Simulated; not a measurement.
# B₃ (quartet): wave-function methods side by side at distance B1–B2 = 1.858 Å, 6-31G

Aim: climb from Hartree-Fock through coupled cluster and multireference methods for B₃ (quartet) at one geometry and basis, and see what each rung misses.

Method: 6-31G, core rule «outside noble gas», up to 3 orbitals frozen; program: unnamed code, Gaussian basis.

Plan: UHF; CCSD(T) on ROHF; CCSD(T) on UHF; BCCD(T) on ROHF; CISD as a restricted active space (open shells left free, so some higher excitations enter); CCSDT(Q) on ROHF; CCSDT(Q) on UHF; CCSDTQ on ROHF; CCSDTQ on UHF; CASSCF and MRCISD+Q, 5 electrons in 5 orbitals; CASSCF and NEVPT2, 5 electrons in 5 orbitals; CASSCF and MRCISD+Q, 9 electrons in 12 orbitals; CASSCF and NEVPT2, 9 electrons in 12 orbitals.

4 further runs of the same task are left out: 1 for a known fault of the program, 3 that didn't finish. Runs told in other sessions of the task aren't counted.

## Step 1: The geometry

The geometry derives from a PBE0/def2-TZVP stationary point (not a proven minimum). One bond is set to the value named and the two fragments are kept rigid.

3 atoms, charge 0, spin multiplicity 4.

Atoms are counted from 1 here; the program's logs count them from 0.

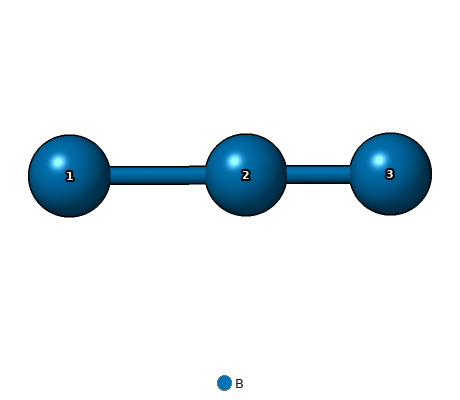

The structure; boron blue; atoms are numbered from 1 in the order of the file.

In the tables R marks a restricted open-shell determinant and U an unrestricted one; 'valence' is the active space of 9 electrons in 12 orbitals; 'pair' is the active space of 5 electrons in 5 orbitals; energies count from the table's Hartree-Fock row.

## Step 2: UHF

File in.yaml:

```yaml
crystal:
  periodic: [false, false, false]
  atoms:
    - {symbol: B, position_ang: [0.000000, 0.000000, 1.745833]}
    - {symbol: B, position_ang: [0.000000, 0.000000, -0.112167]}
    - {symbol: B, position_ang: [0.000000, 0.000000, -1.633667]}
basis:
  gaussian: {orbitals: 6-31G}
magnetization: {spin_polarized: true, initial_magnetization: 3}
hamiltonian: {xc: hf}
output: {orbitals: {seedname: orbitals}}
```

Launch:

```bash
$ dft run in.yaml --threads 1 --pin off --events-out ev --progress --plain --max-ram 2560MiB --backend cpu
```

Standard output:

```text
Functional definition: HF
  name "HF"
  cite "Fock, Z. Phys. 61, 126 (1930) doi:10.1007/BF01340294"
  parent pbe
  exchange = exact_x
  correlation = 0
378 factors; integrals over basis functions are off by at most 1.4e-4 eV
mean field evaluation 1: about -2003.8723 eV, gradient 8.9e0 eV
mean field evaluation 2: about -2003.8810 eV, gradient 8.9e0 eV
mean field evaluation 4: about -2005.5793 eV, gradient 3.3e0 eV
mean field evaluation 8: about -2006.6366 eV, gradient 3.2e-1 eV
mean field evaluation 16: about -2006.7497 eV, gradient 6.6e-1 eV
mean field evaluation 32: about -2006.6365 eV, gradient 2.9e-1 eV
mean field evaluation 64: about -2005.0843 eV, gradient 3.3e0 eV
mean field evaluation 96: about -2004.7092 eV, gradient 5.7e0 eV
mean field evaluation 128: about -2001.0624 eV, gradient 1.5e1 eV
mean field evaluation 160: about -2005.7890 eV, gradient 3.3e-5 eV
mean field -2006.88831548 eV, -73.7517852761 hartree, gradient 2.1e-5 eV, S^2 4.286227; 9 other end points of the search recorded, 0 dependent functions left out
reference -2006.88831548 eV, -73.7517852761 hartree; 9, 6 occupied and 18, 21 virtual orbitals, 378 factors
Total energy: -2006.88831548 eV, -73.7517852761 hartree
```

Run time: 0.49 s. Hardware: 1 thread of AMD EPYC 7R13, shared host.

From the report: ⟨S²⟩ of the determinant 4.286 (pure quartet: 3.75). The determinant of HF (⟨S²⟩ 4.29) is far from a pure spin state, so its energy mixes those of several spin states; that is harmless only where they are near-degenerate.

## Step 3: CCSD(T) on ROHF

Edit in.yaml of step 2 so:

```diff
@@ -8,4 +8,4 @@
   gaussian: {orbitals: 6-31G}
-magnetization: {spin_polarized: true, initial_magnetization: 3}
-hamiltonian: {xc: hf}
-output: {orbitals: {seedname: orbitals}}
+magnetization: {spin_polarized: false, initial_magnetization: 3}
+correlation: {method: ccsd_t, electrons: outside_noble_gas}
+output: {forces: true}
```

Launched as before.

Standard output, cut to the lines that bear on the results:

```text
Functional definition: HF
  name "HF"
  cite "Fock, Z. Phys. 61, 126 (1930) doi:10.1007/BF01340294"
  parent pbe
[...]
378 factors; integrals over basis functions are off by at most 1.4e-4 eV
[...]
mean field -2006.58872150 eV, -73.7407754005 hartree, gradient 1.9e-6 eV, S^2 3.750000; 18 other end points of the search recorded, 0 dependent functions left out
[...]
determinant -2006.58872150 eV, -73.7407754005 hartree, with singles and doubles -2010.27028981 eV, -73.8760705404 hartree
determinant -2005.27424131 eV, -73.6924691446 hartree, with singles and doubles -2009.60387186 eV, -73.8515801325 hartree
determinant -2005.25533395 eV, -73.6917743116 hartree, with singles and doubles -2009.51449054 eV, -73.8482954296 hartree
determinant -2005.18048602 eV, -73.6890237009 hartree, with singles and doubles -2009.54604732 eV, -73.8494551197 hartree
[...]
unrestricted determinant -2006.88831548 eV, -73.7517852761 hartree, S^2 4.2862
3 core orbitals not correlated: weight in the atoms' cores, before any rotation towards them, 1.000 or more for the frozen orbitals, at most 0.000 for the correlated occupied ones
reference -2006.58872150 eV, -73.7407754005 hartree; 6, 3 occupied and 18, 21 virtual orbitals, 378 factors
second order -2.57677193 eV of doubles, -0.02465714 eV of singles
cycle   1  -3.68412413 eV  change   -5.6e-7 eV  update   2.2e-6
[...]
cycle   3  -3.68412307 eV  change    5.5e-7 eV  update   6.6e-7
perturbative correction -0.12185159 eV, -0.0044779632 hartree
[...]
Total energy: -2010.39469616 eV, -73.8806423893 hartree
Atom 0 at     0.000000     0.000000     1.745833 Å, force    -0.000000     0.000000    -0.788602 eV/Å
Atom 1 at     0.000000     0.000000    -0.112167 Å, force     0.000000     0.000000     2.659525 eV/Å
Atom 2 at     0.000000     0.000000    -1.633667 Å, force     0.000000     0.000000    -1.870923 eV/Å
Dipole moment:     0.000000    -0.000000    -0.207801 e Å
```

Run time: 2.5 s. Hardware: 1 thread of AMD EPYC 7R13, shared host.

From the report: correlation -3.8060 eV; T1 0.032; largest double amplitude 0.07.

## Step 4: CCSD(T) on UHF

Edit in.yaml of step 3 so:

```diff
@@ -8,3 +8,3 @@
   gaussian: {orbitals: 6-31G}
-magnetization: {spin_polarized: false, initial_magnetization: 3}
+magnetization: {spin_polarized: true, initial_magnetization: 3}
 correlation: {method: ccsd_t, electrons: outside_noble_gas}
```

Same command.

Standard output, cut to the lines that bear on the results:

```text
Functional definition: HF
  name "HF"
  cite "Fock, Z. Phys. 61, 126 (1930) doi:10.1007/BF01340294"
  parent pbe
[...]
378 factors; integrals over basis functions are off by at most 1.4e-4 eV
[...]
mean field -2006.88831548 eV, -73.7517852761 hartree, gradient 1.8e-6 eV, S^2 4.286228; 29 other end points of the search recorded, 0 dependent functions left out
determinant -2006.88831548 eV, -73.7517852761 hartree, with singles and doubles -2010.16759894 eV, -73.8722967207 hartree
determinant -2006.07759510 eV, -73.7219918518 hartree, with singles and doubles -2009.70211963 eV, -73.8551906713 hartree
determinant -2005.86210300 eV, -73.7140726629 hartree, with singles and doubles -2009.57986171 eV, -73.8506977758 hartree
determinant -2005.78895991 eV, -73.7113847042 hartree, with singles and doubles -2009.31823889 eV, -73.8410833145 hartree
[...]
3 core orbitals not correlated: weight in the atoms' cores, before any rotation towards them, 1.000 or more for the frozen orbitals, at most 0.000 for the correlated occupied ones
reference -2006.88831548 eV, -73.7517852761 hartree; 6, 3 occupied and 18, 21 virtual orbitals, 378 factors
second order -2.28985618 eV of doubles, -0.00000000 eV of singles
cycle   1  -3.37616180 eV  change    2.6e-7 eV  update   3.9e-6
[...]
cycle   9  -3.37614106 eV  change    6.6e-7 eV  update   7.0e-7
perturbative correction -0.12487061 eV, -0.0045889102 hartree
[...]
WARN: the results are in doubt because the forces break the atoms' symmetry
Total energy: -2010.38932714 eV, -73.8804450817 hartree
Atom 0 at     0.000000     0.000000     1.745833 Å, force    -0.005291     0.000000    -0.759523 eV/Å
Atom 1 at     0.000000     0.000000    -0.112167 Å, force     0.011754     0.000000     2.622652 eV/Å
Atom 2 at     0.000000     0.000000    -1.633667 Å, force    -0.006462     0.000000    -1.863129 eV/Å
Dipole moment:     0.001400    -0.000000    -0.213186 e Å
In doubt: the forces break the atoms' symmetry
```

Run time: 4.8 s. Hardware: 1 thread of AMD EPYC 7R13, shared host.

From the report: ⟨S²⟩ of the determinant 4.286 (pure quartet: 3.75); correlation -3.5010 eV; T1 0.115; largest double amplitude 0.06. The determinant of CCSD(T) (⟨S²⟩ 4.29) is far from a pure spin state, so its energy mixes those of several spin states; high orders of coupled cluster remove much of that, low ones don't. The program marks this result as in doubt; its last lines say why.

## Step 5: BCCD(T) on ROHF

Edit in.yaml of step 4 so:

```diff
@@ -8,4 +8,3 @@
   gaussian: {orbitals: 6-31G}
-magnetization: {spin_polarized: true, initial_magnetization: 3}
-correlation: {method: ccsd_t, electrons: outside_noble_gas}
-output: {forces: true}
+magnetization: {spin_polarized: false, initial_magnetization: 3}
+correlation: {method: bccd_t, electrons: outside_noble_gas}
```

Launched as before.

Standard output, cut to the lines that bear on the results:

```text
Functional definition: HF
  name "HF"
  cite "Fock, Z. Phys. 61, 126 (1930) doi:10.1007/BF01340294"
  parent pbe
[...]
378 factors; integrals over basis functions are off by at most 1.4e-4 eV
[...]
mean field -2006.58872150 eV, -73.7407754005 hartree, gradient 1.9e-6 eV, S^2 3.750000; 18 other end points of the search recorded, 0 dependent functions left out
[...]
determinant -2006.58872150 eV, -73.7407754005 hartree, with singles and doubles -2010.27028981 eV, -73.8760705404 hartree
determinant -2005.27424131 eV, -73.6924691446 hartree, with singles and doubles -2009.60387186 eV, -73.8515801325 hartree
determinant -2005.25533395 eV, -73.6917743116 hartree, with singles and doubles -2009.51449054 eV, -73.8482954296 hartree
determinant -2005.18048602 eV, -73.6890237009 hartree, with singles and doubles -2009.54604732 eV, -73.8494551197 hartree
[...]
determinant -2006.31456919 eV, -73.7307004891 hartree, with singles and doubles -2010.25647365 eV, -73.8755628059 hartree
determinant -2006.31456919 eV, -73.7307004891 hartree, with singles and doubles -2010.26975736 eV, -73.8760509734 hartree
determinant -2006.58872150 eV, -73.7407754005 hartree, with singles and doubles -2010.27284506 eV, -73.8761644442 hartree
unrestricted determinant -2006.88831548 eV, -73.7517852761 hartree, S^2 4.2862
3 core orbitals not correlated: weight in the atoms' cores, before any rotation towards them, 1.000 or more for the frozen orbitals, at most 0.000 for the correlated occupied ones
reference -2006.58872150 eV, -73.7407754005 hartree; 6, 3 occupied and 18, 21 virtual orbitals, 378 factors
second order -2.57677193 eV of doubles, -0.02465714 eV of singles
cycle   1  -3.68030851 eV  change    3.8e-3 eV  update   7.3e-3
[...]
cycle  11  -3.67363899 eV  change    2.9e-6 eV  update   6.8e-6
perturbative correction -0.13405725 eV, -0.0049265130 hartree
Total energy: -2010.39641774 eV, -73.8807056564 hartree
```

Wall time 2.6 s (1 thread of AMD EPYC 7R13, shared host).

From the report: correlation -3.8077 eV; largest double amplitude 0.07.

## Step 6: CISD as a restricted active space (open shells left free, so some higher excitations enter)

Edit in.yaml of step 5 so:

```diff
@@ -9,2 +9,2 @@
 magnetization: {spin_polarized: false, initial_magnetization: 3}
-correlation: {method: bccd_t, electrons: outside_noble_gas}
+correlation: {active_space: {ras: {orbitals: [3, 3, 18], electrons: 9, max_holes: 2, max_particles: 2}, fixed_orbitals: true}}
```

Same command.

Standard output:

```text
Functional definition: HF
  name "HF"
  cite "Fock, Z. Phys. 61, 126 (1930) doi:10.1007/BF01340294"
  parent pbe
  exchange = exact_x
  correlation = 0
378 factors; integrals over basis functions are off by at most 1.4e-4 eV
mean field evaluation 1: about -2003.9412 eV, gradient 1.0e1 eV
mean field evaluation 2: about -2003.9483 eV, gradient 1.0e1 eV
mean field evaluation 4: about -2005.6524 eV, gradient 3.9e0 eV
mean field evaluation 8: about -2006.5862 eV, gradient 3.4e-1 eV
mean field evaluation 16: about -1996.2112 eV, gradient 2.5e1 eV
mean field evaluation 32: about -2005.2742 eV, gradient 7.1e-6 eV
mean field evaluation 64: about -2002.4614 eV, gradient 1.9e0 eV
mean field evaluation 96: about -2001.7608 eV, gradient 1.2e0 eV
mean field -2006.58872150 eV, -73.7407754005 hartree, gradient 1.9e-6 eV, S^2 3.750000; 12 other end points of the search recorded, 0 dependent functions left out
reference -2006.58872150 eV, -73.7407754005 hartree; 9, 6 occupied and 18, 21 virtual orbitals, 378 factors
state -2010.01005532 eV, -73.8665070991 hartree
Total energy: -2010.01005532 eV, -73.8665070991 hartree
```

Wall time 2.3 s (1 thread of AMD EPYC 7R13, shared host).

From the report: 10,678 determinants.

## Step 7: CCSDT(Q) on ROHF

Edit in.yaml of step 6 so:

```diff
@@ -9,2 +9,2 @@
 magnetization: {spin_polarized: false, initial_magnetization: 3}
-correlation: {active_space: {ras: {orbitals: [3, 3, 18], electrons: 9, max_holes: 2, max_particles: 2}, fixed_orbitals: true}}
+correlation: {method: ccsdt_q, electrons: outside_noble_gas}
```

Same command.

Standard output, cut to the lines that bear on the results:

```text
Functional definition: HF
  name "HF"
  cite "Fock, Z. Phys. 61, 126 (1930) doi:10.1007/BF01340294"
  parent pbe
[...]
595 factors; integrals over basis functions are off by at most 1.3e-7 eV
[...]
mean field -2006.58875886 eV, -73.7407767734 hartree, gradient 1.9e-6 eV, S^2 3.750000; 18 other end points of the search recorded, 0 dependent functions left out
[...]
determinant -2006.58875886 eV, -73.7407767734 hartree, with singles and doubles -2010.27032740 eV, -73.8760719217 hartree
determinant -2005.27428482 eV, -73.6924707435 hartree, with singles and doubles -2009.60391450 eV, -73.8515816993 hartree
determinant -2005.25536850 eV, -73.6917755814 hartree, with singles and doubles -2009.51453278 eV, -73.8482969818 hartree
determinant -2005.18052873 eV, -73.6890252707 hartree, with singles and doubles -2009.54608893 eV, -73.8494566490 hartree
[...]
determinant -2006.31459877 eV, -73.7307015760 hartree, with singles and doubles -2010.25651151 eV, -73.8755641971 hartree
determinant -2006.31459877 eV, -73.7307015760 hartree, with singles and doubles -2010.26979495 eV, -73.8760523548 hartree
determinant -2006.58875886 eV, -73.7407767734 hartree, with singles and doubles -2010.27288320 eV, -73.8761658458 hartree
unrestricted determinant -2006.88835983 eV, -73.7517869058 hartree, S^2 4.2862
3 core orbitals not correlated: weight in the atoms' cores, before any rotation towards them, 1.000 or more for the frozen orbitals, at most 0.000 for the correlated occupied ones
reference -2006.58875886 eV, -73.7407767734 hartree; 6, 3 occupied and 18, 21 virtual orbitals, 595 factors
second order -2.57678414 eV of doubles, -0.02465642 eV of singles
cycle   1  -3.21408211 eV  change   -6.1e-1 eV  update   9.3e-2
[...]
cycle  23  -3.86335755 eV  change    6.9e-7 eV  update   1.1e-6
perturbative correction -0.01229090 eV, -0.0004516823 hartree
Total energy: -2010.46440731 eV, -73.8832042271 hartree
```

It took 7.5 s on 1 thread of AMD EPYC 7R13, shared host.

From the report: correlation -3.8756 eV; T1 0.043; largest double amplitude 0.10.

## Step 8: CCSDT(Q) on UHF

Edit in.yaml of step 7 so:

```diff
@@ -8,3 +8,3 @@
   gaussian: {orbitals: 6-31G}
-magnetization: {spin_polarized: false, initial_magnetization: 3}
+magnetization: {spin_polarized: true, initial_magnetization: 3}
 correlation: {method: ccsdt_q, electrons: outside_noble_gas}
```

The command is unchanged.

Standard output, cut to the lines that bear on the results:

```text
Functional definition: HF
  name "HF"
  cite "Fock, Z. Phys. 61, 126 (1930) doi:10.1007/BF01340294"
  parent pbe
[...]
595 factors; integrals over basis functions are off by at most 1.3e-7 eV
[...]
mean field -2006.88835983 eV, -73.7517869058 hartree, gradient 1.7e-6 eV, S^2 4.286234; 29 other end points of the search recorded, 0 dependent functions left out
determinant -2006.88835983 eV, -73.7517869058 hartree, with singles and doubles -2010.16763797 eV, -73.8722981549 hartree
determinant -2006.07764850 eV, -73.7219938142 hartree, with singles and doubles -2009.70216737 eV, -73.8551924260 hartree
determinant -2005.86215028 eV, -73.7140744007 hartree, with singles and doubles -2009.57990819 eV, -73.8506994839 hartree
determinant -2005.78900891 eV, -73.7113865047 hartree, with singles and doubles -2009.31828566 eV, -73.8410850330 hartree
[...]
determinant -2006.88835983 eV, -73.7517869058 hartree, with singles and doubles -2010.26451562 eV, -73.8758583429 hartree
determinant -2006.07764850 eV, -73.7219938142 hartree, with singles and doubles -2009.74091445 eV, -73.8566163546 hartree
determinant -2005.37620228 eV, -73.6962161409 hartree, with singles and doubles -2009.62514560 eV, -73.8523619279 hartree
determinant -2006.63951711 eV, -73.7426421048 hartree, with singles and doubles -2010.27094083 eV, -73.8760944650 hartree
3 core orbitals not correlated: weight in the atoms' cores, before any rotation towards them, 1.000 or more for the frozen orbitals, at most 0.000 for the correlated occupied ones
reference -2006.88835983 eV, -73.7517869058 hartree; 6, 3 occupied and 18, 21 virtual orbitals, 595 factors
second order -2.28986433 eV of doubles, -0.00000000 eV of singles
cycle   1  -2.80316131 eV  change   -5.1e-1 eV  update   8.4e-2
[...]
cycle  61  -3.56191479 eV  change   -2.5e-7 eV  update   2.4e-7
perturbative correction -0.01571820 eV, -0.0005776331 hartree
Total energy: -2010.46599281 eV, -73.8832624930 hartree
```

Run time: 11 s. Hardware: 1 thread of AMD EPYC 7R13, shared host.

From the report: ⟨S²⟩ of the determinant 4.286 (pure quartet: 3.75); correlation -3.5776 eV; T1 0.131; largest double amplitude 0.10. The determinant of CCSDT(Q) (⟨S²⟩ 4.29) is far from a pure spin state, so its energy mixes those of several spin states; high orders of coupled cluster remove much of that, low ones don't.

## Step 9: CCSDTQ on ROHF

Edit in.yaml of step 8 so:

```diff
@@ -8,3 +8,3 @@
   gaussian: {orbitals: 6-31G}
-magnetization: {spin_polarized: true, initial_magnetization: 3}
-correlation: {method: ccsdt_q, electrons: outside_noble_gas}
+magnetization: {spin_polarized: false, initial_magnetization: 3}
+correlation: {method: ccsdtq, electrons: outside_noble_gas}
```

Launch:

```bash
$ dft run in.yaml --threads 2 --pin off --events-out ev --progress --plain --max-ram 15360MiB --backend cuda --devices 0, --max-vram 18GiB
```

Standard output, cut to the lines that bear on the results:

```text
Functional definition: HF
  name "HF"
  cite "Fock, Z. Phys. 61, 126 (1930) doi:10.1007/BF01340294"
  parent pbe
[...]
595 factors; integrals over basis functions are off by at most 1.3e-7 eV
[...]
mean field -2006.58875886 eV, -73.7407767734 hartree, gradient 1.9e-6 eV, S^2 3.750000; 18 other end points of the search recorded, 0 dependent functions left out
[...]
determinant -2006.58875886 eV, -73.7407767734 hartree, with singles and doubles -2010.27032422 eV, -73.8760718049 hartree
determinant -2005.27428482 eV, -73.6924707435 hartree, with singles and doubles -2009.60391238 eV, -73.8515816217 hartree
determinant -2005.25536850 eV, -73.6917755814 hartree, with singles and doubles -2009.51452832 eV, -73.8482968179 hartree
determinant -2005.18052873 eV, -73.6890252707 hartree, with singles and doubles -2009.54608633 eV, -73.8494565532 hartree
[...]
determinant -2006.31459878 eV, -73.7307015762 hartree, with singles and doubles -2010.25650785 eV, -73.8755640628 hartree
determinant -2006.31459878 eV, -73.7307015762 hartree, with singles and doubles -2010.26979178 eV, -73.8760522380 hartree
determinant -2006.58875886 eV, -73.7407767734 hartree, with singles and doubles -2010.27287969 eV, -73.8761657168 hartree
unrestricted determinant -2006.88835983 eV, -73.7517869058 hartree, S^2 4.2862
3 core orbitals not correlated: weight in the atoms' cores, before any rotation towards them, 1.000 or more for the frozen orbitals, at most 0.000 for the correlated occupied ones
reference -2006.58875886 eV, -73.7407767734 hartree; 6, 3 occupied and 18, 21 virtual orbitals, 595 factors
second order -2.57678414 eV of doubles, -0.02465642 eV of singles
cycle   1  -3.21408290 eV  change   -6.1e-1 eV  update   9.3e-2
[...]
cycle  32  -3.87929384 eV  change   -5.0e-7 eV  update   3.7e-7
Total energy: -2010.46805270 eV, -73.8833381926 hartree
```

Wall time 1.8 min (1 × H100 (card shared with other runs) with 2 threads of AMD EPYC 7R13, shared host); peak host memory 0.86 GiB.

From the report: correlation -3.8793 eV; T1 0.044; largest double amplitude 0.11.

(Continued in part 2 of 2.)
